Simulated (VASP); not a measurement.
CoO

```cif
data_structure
_symmetry_space_group_name_H-M 'P 1'
_symmetry_Int_Tables_number 1
_cell_length_a 3.0144
_cell_length_b 3.0144
_cell_length_c 14.7675
_cell_angle_alpha 90.000
_cell_angle_beta 90.000
_cell_angle_gamma 120.000
_cell_volume 116.21
loop_
_atom_site_label
_atom_site_type_symbol
_atom_site_fract_x
_atom_site_fract_y
_atom_site_fract_z
_atom_site_occupancy
Co1 Co 0.00000 0.00000 0.00000 1
Co2 Co 0.66667 0.33333 0.33333 1
Co3 Co 0.33333 0.66667 0.66667 1
Co4 Co 0.33333 0.66667 0.16667 1
Co5 Co 0.00000 0.00000 0.50000 1
Co6 Co 0.66667 0.33333 0.83333 1
O1 O 0.00000 0.00000 0.25000 1
O2 O 0.66667 0.33333 0.58333 1
O3 O 0.33333 0.66667 0.91667 1
O4 O 0.66667 0.33333 0.08333 1
O5 O 0.33333 0.66667 0.41667 1
O6 O 0.00000 0.00000 0.75000 1
```

Space group Fm-3m; computed pressure about −14 GPa in this cell; spin-polarised.

Method: Kohn-Sham DFT of a periodic cell, PBEsol, VASP PAW PBE potentials, recommended (VASP 6.6.1).

In a PAW calculation such maps are meaningful between the atoms, not at the nuclei.

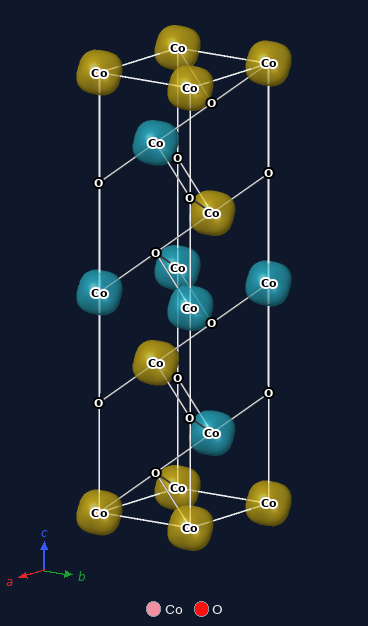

Figure 1. Isosurfaces of the magnetisation density (up minus down) at +0.5 (yellow) and −0.5 e/Å³ (cyan), seen at an oblique angle. Sticks mark near contacts.

Q: Where is the spin, and how is it ordered?

A: The spin density sits on Co: +2.4 μB (×3) and −2.4 μB (×3) in one cell of 12 atoms: antiferromagnetic in this solution, which needn't be the ground state, with some nearest magnetic neighbours parallel and some opposed. The cell of the calculation (4 atoms) carries 0.0 μB of net spin moment.

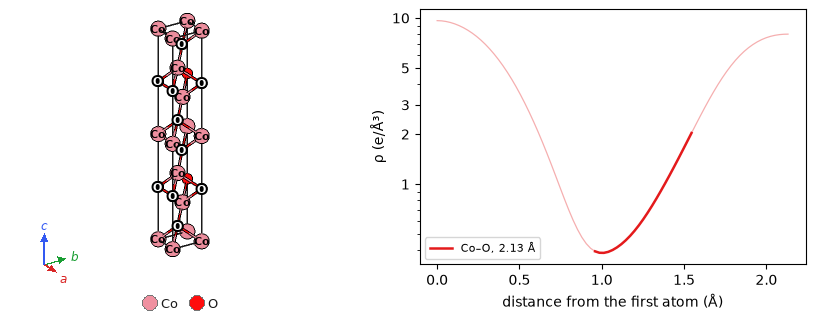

Figure 2. Valence pseudo-density along straight lines between neighbouring atoms. Thin, pale parts lie inside the atomic spheres. The structure is drawn too.

Q: What can be read from the curves?

A: Co–O (2.13 Å): ρ at the midpoint is about 0.4 e/Å³.

The PBEsol single point behind this (4 atoms in its input) needed 71 s of wall time on one MPI rank of Intel Xeon 6975P-C (Granite Rapids). Command: `mpirun -np 1 vasp_std > vasp.out`. The host was shared with other jobs, which can slow a run.
